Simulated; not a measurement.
# The cluster Mg₂Te: Born-Oppenheimer dynamics

What does the cluster Mg₂Te do in its first 8 fs with a Langevin thermostat, with the temperature set to 700 K?

Method: r2SCAN/def2-SVP with D4 dispersion; program: unnamed code, Gaussian basis.

5 further runs of the same task are left out: 5 set aside as unsound or not needed. Runs told in other sessions of the task aren't counted.

**1. The geometry**

An earlier B3LYP-D4 in a triple-zeta def2 set relaxation fixed the geometry. Te takes the def2 core potential; no spin-orbit term is included.

3 atoms, charge 0, spin multiplicity 1.

Atoms are counted from 1 here; the program's logs count them from 0.

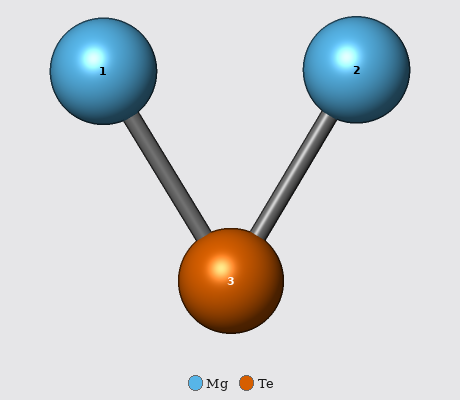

The geometry (magnesium blue, tellurium orange); atoms are numbered from 1 in the order of the file.

**2. The run**

in.yaml

```yaml
crystal:
  periodic: [false, false, false]
  atoms:
    - {symbol: Mg, position_ang: [0.866986, 1.231059, -0.469331]}
    - {symbol: Mg, position_ang: [-0.942739, -0.784873, -0.991335]}
    - {symbol: Te, position_ang: [0.075754, -0.446186, 1.460665]}
basis:
  gaussian: {orbitals: def2-SVP}
hamiltonian: {xc: {name: r2SCAN}, dispersion: d4}
md: {timestep: 0.5 fs, n_steps: 15, ensemble: nvt_langevin, temperature: 700, initial_velocities: maxwell_boltzmann, friction: 0.01, seed: 496}
scf: {omitted_lower_state_checks: [starts]}
```

Command:

```sh
> dft run in.yaml --threads 4 --pin off --events-out ev --progress --plain --max-ram 3916MiB
```

Standard output:

```text
Functional definition: r2SCAN
  name "r2SCAN"
  cite "Furness, Kaplan, Ning, Perdew & Sun, J. Phys. Chem. Lett. 11, 8208 (2020) doi:10.1021/acs.jpclett.0c02405"
  cite "Furness, Kaplan, Ning, Perdew & Sun, J. Phys. Chem. Lett. 11, 9248 (2020) doi:10.1021/acs.jpclett.0c03077"
  parent r2scan
  parameter k0 = 0.174
  parameter k1 = 0.065
  parameter a1 = 4.9479
  exchange = r2scan_x(k0 = k0, k1 = k1, a1 = a1)
  correlation = r2scan_c
these checks for a lower state are left out or cut short: starts
678 factors; their error is unknown
mean field evaluation 1: about -18177.9610 eV, gradient 2.1e1 eV
mean field evaluation 2: about -18146.8583 eV, gradient 7.5e1 eV
mean field evaluation 4: about -18180.3540 eV, gradient 4.4e0 eV
mean field evaluation 8: about -18180.4697 eV, gradient 2.6e-2 eV
mean field evaluation 16: about -18180.4379 eV, gradient 1.6e-5 eV
mean field -18180.43788214 eV, -668.1187690251 hartree, gradient 1.6e-5 eV, S^2 0.000000; 0 other end points of the search recorded, 0 dependent functions left out
the calculation of the forces begins
reference -18180.43789303 eV, -668.1187694254 hartree; 24, 24 occupied and 38, 38 virtual orbitals, 678 factors
md step     0: t =     0.00 fs  T =   466.7 K  F+E_penalty+E_count = -18180.45013617 eV  E_kin = 0.180964 eV  (28 SCF iters)
these checks for a lower state are left out or cut short: starts, cluster_reference, orbital_swaps, neighbouring_geometries, increment
678 factors; their error is unknown
mean field -18180.43790165 eV, -668.1187697423 hartree, gradient 1.1e-5 eV, S^2 0.000000; 0 other end points of the search recorded, 0 dependent functions left out
the calculation of the forces begins
reference -18180.43791255 eV, -668.1187701426 hartree; 24, 24 occupied and 38, 38 virtual orbitals, 678 factors
md step     1: t =     0.50 fs  T =   525.1 K  F+E_penalty+E_count = -18180.45015584 eV  E_kin = 0.203634 eV  (26 SCF iters, 3 dispersion substeps)
these checks for a lower state are left out or cut short: starts, cluster_reference, orbital_swaps, neighbouring_geometries, increment
678 factors; their error is unknown
mean field -18180.43790729 eV, -668.1187699496 hartree, gradient 1.1e-5 eV, S^2 0.000000; 0 other end points of the search recorded, 0 dependent functions left out
the calculation of the forces begins
reference -18180.43791819 eV, -668.1187703500 hartree; 24, 24 occupied and 38, 38 virtual orbitals, 678 factors
md step     2: t =     1.00 fs  T =   521.1 K  F+E_penalty+E_count = -18180.45016165 eV  E_kin = 0.202086 eV  (26 SCF iters, 3 dispersion substeps)
these checks for a lower state are left out or cut short: starts, cluster_reference, orbital_swaps, neighbouring_geometries, increment
678 factors; their error is unknown
mean field evaluation 32: about -18180.4696 eV, gradient 1.6e-1 eV
mean field -18180.43788969 eV, -668.1187693025 hartree, gradient 1.1e-5 eV, S^2 0.000000; 0 other end points of the search recorded, 0 dependent functions left out
the calculation of the forces begins
reference -18180.43790058 eV, -668.1187697030 hartree; 24, 24 occupied and 38, 38 virtual orbitals, 678 factors
md step     3: t =     1.50 fs  T =   505.2 K  F+E_penalty+E_count = -18180.45014423 eV  E_kin = 0.195908 eV  (27 SCF iters, 3 dispersion substeps)
these checks for a lower state are left out or cut short: starts, cluster_reference, orbital_swaps, neighbouring_geometries, increment
678 factors; their error is unknown
mean field -18180.43783484 eV, -668.1187672870 hartree, gradient 9.3e-6 eV, S^2 0.000000; 0 other end points of the search recorded, 0 dependent functions left out
the calculation of the forces begins
reference -18180.43784574 eV, -668.1187676875 hartree; 24, 24 occupied and 38, 38 virtual orbitals, 678 factors
md step     4: t =     2.00 fs  T =   527.1 K  F+E_penalty+E_count = -18180.45008959 eV  E_kin = 0.204402 eV  (27 SCF iters, 3 dispersion substeps)
these checks for a lower state are left out or cut short: starts, cluster_reference, orbital_swaps, neighbouring_geometries, increment
678 factors; their error is unknown
mean field -18180.43772688 eV, -668.1187633196 hartree, gradient 2.2e-5 eV, S^2 0.000000; 0 other end points of the search recorded, 0 dependent functions left out
the calculation of the forces begins
reference -18180.43773778 eV, -668.1187637202 hartree; 24, 24 occupied and 38, 38 virtual orbitals, 678 factors
md step     5: t =     2.50 fs  T =   502.7 K  F+E_penalty+E_count = -18180.44998185 eV  E_kin = 0.194932 eV  (25 SCF iters, 3 dispersion substeps)
these checks for a lower state are left out or cut short: starts, cluster_reference, orbital_swaps, neighbouring_geometries, increment
678 factors; their error is unknown
mean field -18180.43760067 eV, -668.1187586815 hartree, gradient 1.8e-5 eV, S^2 0.000000; 0 other end points of the search recorded, 0 dependent functions left out
the calculation of the forces begins
reference -18180.43761157 eV, -668.1187590821 hartree; 24, 24 occupied and 38, 38 virtual orbitals, 678 factors
md step     6: t =     3.00 fs  T =   451.9 K  F+E_penalty+E_count = -18180.44985585 eV  E_kin = 0.175225 eV  (26 SCF iters, 3 dispersion substeps)
these checks for a lower state are left out or cut short: starts, cluster_reference, orbital_swaps, neighbouring_geometries, increment
678 factors; their error is unknown
mean field evaluation 64: about -18180.4375 eV, gradient 1.5e-5 eV
mean field -18180.43748943 eV, -668.1187545934 hartree, gradient 1.5e-5 eV, S^2 0.000000; 0 other end points of the search recorded, 0 dependent functions left out
the calculation of the forces begins
reference -18180.43750033 eV, -668.1187549940 hartree; 24, 24 occupied and 38, 38 virtual orbitals, 678 factors
md step     7: t =     3.50 fs  T =   419.1 K  F+E_penalty+E_count = -18180.44974478 eV  E_kin = 0.162527 eV  (26 SCF iters, 3 dispersion substeps)
these checks for a lower state are left out or cut short: starts, cluster_reference, orbital_swaps, neighbouring_geometries, increment
678 factors; their error is unknown
mean field -18180.43735500 eV, -668.1187496531 hartree, gradient 1.6e-5 eV, S^2 0.000000; 0 other end points of the search recorded, 0 dependent functions left out
the calculation of the forces begins
reference -18180.43736590 eV, -668.1187500537 hartree; 24, 24 occupied and 38, 38 virtual orbitals, 678 factors
md step     8: t =     4.00 fs  T =   436.3 K  F+E_penalty+E_count = -18180.44961054 eV  E_kin = 0.169203 eV  (26 SCF iters, 3 dispersion substeps)
these checks for a lower state are left out or cut short: starts, cluster_reference, orbital_swaps, neighbouring_geometries, increment
678 factors; their error is unknown
mean field -18180.43718021 eV, -668.1187432296 hartree, gradient 1.9e-5 eV, S^2 0.000000; 0 other end points of the search recorded, 0 dependent functions left out
the calculation of the forces begins
reference -18180.43719111 eV, -668.1187436303 hartree; 24, 24 occupied and 38, 38 virtual orbitals, 678 factors
md step     9: t =     4.50 fs  T =   471.0 K  F+E_penalty+E_count = -18180.44943591 eV  E_kin = 0.182629 eV  (26 SCF iters, 3 dispersion substeps)
these checks for a lower state are left out or cut short: starts, cluster_reference, orbital_swaps, neighbouring_geometries, increment
678 factors; their error is unknown
mean field -18180.43697081 eV, -668.1187355344 hartree, gradient 2.4e-5 eV, S^2 0.000000; 0 other end points of the search recorded, 0 dependent functions left out
the calculation of the forces begins
reference -18180.43698171 eV, -668.1187359351 hartree; 24, 24 occupied and 38, 38 virtual orbitals, 678 factors
md step    10: t =     5.00 fs  T =   465.6 K  F+E_penalty+E_count = -18180.44922665 eV  E_kin = 0.180546 eV  (26 SCF iters, 3 dispersion substeps)
these checks for a lower state are left out or cut short: starts, cluster_reference, orbital_swaps, neighbouring_geometries, increment
678 factors; their error is unknown
mean field -18180.43670641 eV, -668.1187258179 hartree, gradient 8.7e-6 eV, S^2 0.000000; 0 other end points of the search recorded, 0 dependent functions left out
the calculation of the forces begins
reference -18180.43671731 eV, -668.1187262187 hartree; 24, 24 occupied and 38, 38 virtual orbitals, 678 factors
md step    11: t =     5.50 fs  T =   484.7 K  F+E_penalty+E_count = -18180.44896239 eV  E_kin = 0.187949 eV  (27 SCF iters, 3 dispersion substeps)
these checks for a lower state are left out or cut short: starts, cluster_reference, orbital_swaps, neighbouring_geometries, increment
678 factors; their error is unknown
mean field evaluation 96: about -18180.4364 eV, gradient 1.4e-1 eV
mean field -18180.43637994 eV, -668.1187138204 hartree, gradient 1.0e-5 eV, S^2 0.000000; 0 other end points of the search recorded, 0 dependent functions left out
the calculation of the forces begins
reference -18180.43639085 eV, -668.1187142212 hartree; 24, 24 occupied and 38, 38 virtual orbitals, 678 factors
md step    12: t =     6.00 fs  T =   485.1 K  F+E_penalty+E_count = -18180.44863610 eV  E_kin = 0.188096 eV  (27 SCF iters, 3 dispersion substeps)
these checks for a lower state are left out or cut short: starts, cluster_reference, orbital_swaps, neighbouring_geometries, increment
678 factors; their error is unknown
mean field -18180.43598520 eV, -668.1186993139 hartree, gradient 1.2e-5 eV, S^2 0.000000; 0 other end points of the search recorded, 0 dependent functions left out
the calculation of the forces begins
reference -18180.43599610 eV, -668.1186997147 hartree; 24, 24 occupied and 38, 38 virtual orbitals, 678 factors
md step    13: t =     6.50 fs  T =   485.9 K  F+E_penalty+E_count = -18180.44824158 eV  E_kin = 0.188431 eV  (27 SCF iters, 3 dispersion substeps)
these checks for a lower state are left out or cut short: starts, cluster_reference, orbital_swaps, neighbouring_geometries, increment
678 factors; their error is unknown
mean field -18180.43554048 eV, -668.1186829708 hartree, gradient 1.2e-5 eV, S^2 0.000000; 0 other end points of the search recorded, 0 dependent functions left out
the calculation of the forces begins
reference -18180.43555139 eV, -668.1186833716 hartree; 24, 24 occupied and 38, 38 virtual orbitals, 678 factors
md step    14: t =     7.00 fs  T =   434.7 K  F+E_penalty+E_count = -18180.44779706 eV  E_kin = 0.168574 eV  (27 SCF iters, 3 dispersion substeps)
these checks for a lower state are left out or cut short: starts, cluster_reference, orbital_swaps, neighbouring_geometries, increment
678 factors; their error is unknown
mean field -18180.43506538 eV, -668.1186655112 hartree, gradient 1.1e-5 eV, S^2 0.000000; 0 other end points of the search recorded, 0 dependent functions left out
the calculation of the forces begins
reference -18180.43507629 eV, -668.1186659120 hartree; 24, 24 occupied and 38, 38 virtual orbitals, 678 factors
these checks for a lower state are left out or cut short: starts
678 factors; their error is unknown
mean field -18180.43506538 eV, -668.1186655112 hartree, gradient 1.1e-5 eV, S^2 0.000000; 0 other end points of the search recorded, 0 dependent functions left out
the calculation of the forces begins
reference -18180.43507629 eV, -668.1186659120 hartree; 24, 24 occupied and 38, 38 virtual orbitals, 678 factors
md step    15: t =     7.50 fs  T =   390.4 K  F+E_penalty+E_count = -18180.44732212 eV  E_kin = 0.151380 eV  (14 SCF iters, 3 dispersion substeps)
Total energy: -18180.44733303 eV, -668.1191163391 hartree
Atom 0 at     0.837016     1.212875    -0.472837 Å, force     0.038469     0.095469    -0.131939 eV/Å
Atom 1 at    -0.966679    -0.841465    -0.983788 Å, force     0.015631     0.014847     0.012602 eV/Å
Atom 2 at     0.082707    -0.423795     1.463588 Å, force    -0.054100    -0.110316     0.119337 eV/Å
Dipole moment:    -0.033671     0.165043    -0.571974 e Å
Checks for a lower state left out: starts
```

It took 18 s on 4 threads of Arm Neoverse V2, shared host.

**3. The trajectory**

Step by step, with energies from the first frame:

```tsv
time (fs)	T (K)	potential (meV)	Mg1–Te3 (Å)
0.0	467	0.0	2.677
0.5	525	0.0	2.674
1.0	521	0.0	2.672
1.5	505	0.0	2.670
2.0	527	0.0	2.668
2.5	503	0.2	2.666
3.0	452	0.3	2.664
3.5	419	0.4	2.663
4.0	436	0.5	2.661
4.5	471	0.7	2.660
5.0	466	0.9	2.658
5.5	485	1.2	2.656
6.0	485	1.5	2.653
6.5	486	1.9	2.651
7.0	435	2.3	2.648
7.5	390	2.8	2.645
```

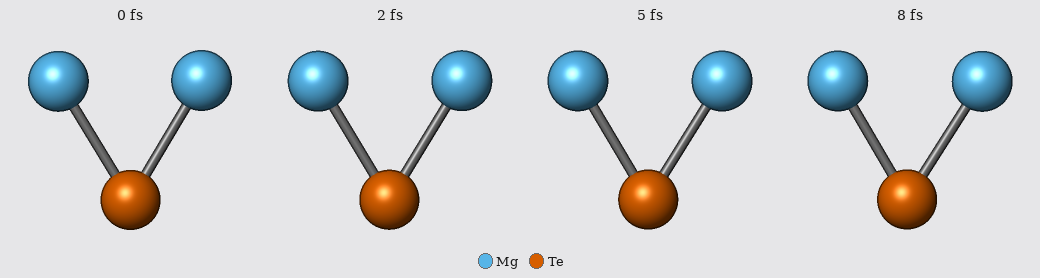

Four frames; sticks are those of the first frame.

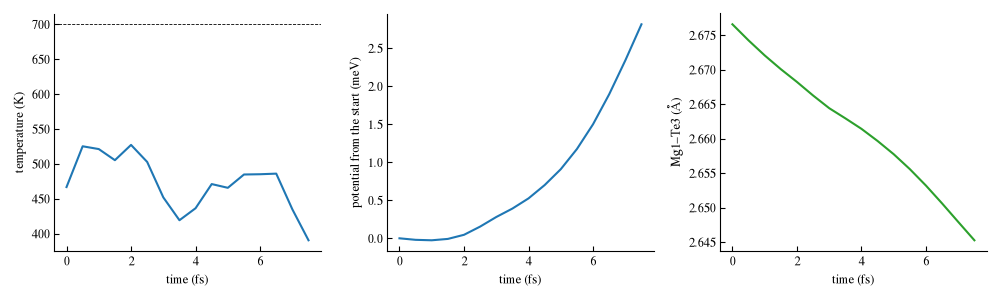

Temperature (the set value dashed), potential energy and the bond that swings most.

Positions (Å) and forces (eV/Å) at 7.5 fs:

```xyz
3

Mg    0.837    1.213   -0.473    0.038    0.095   -0.132
Mg   -0.967   -0.841   -0.984    0.016    0.015    0.013
Te    0.083   -0.424    1.464   -0.054   -0.110    0.119
```

**4. Results**

| quantity | value |
| --- | --- |
| length | 15 steps of 0.5 fs |
| temperature, first and last frame | 467, 390 K |
| temperature, second half | mean 457 K, from 390 to 486 K |
| swing of the potential | 3 meV |
| range of Mg1–Te3 | 2.645 to 2.677 Å |

In words: The temperature starts at 467 K and ranges from 390 to 527 K; in so small a system it swings widely. The first value differs from the one set because the log counts other degrees of freedom than the draw of velocities did. Mg1–Te3 swings most, by 0.03 Å; no bond breaks. A run of 8 fs gives no averages.
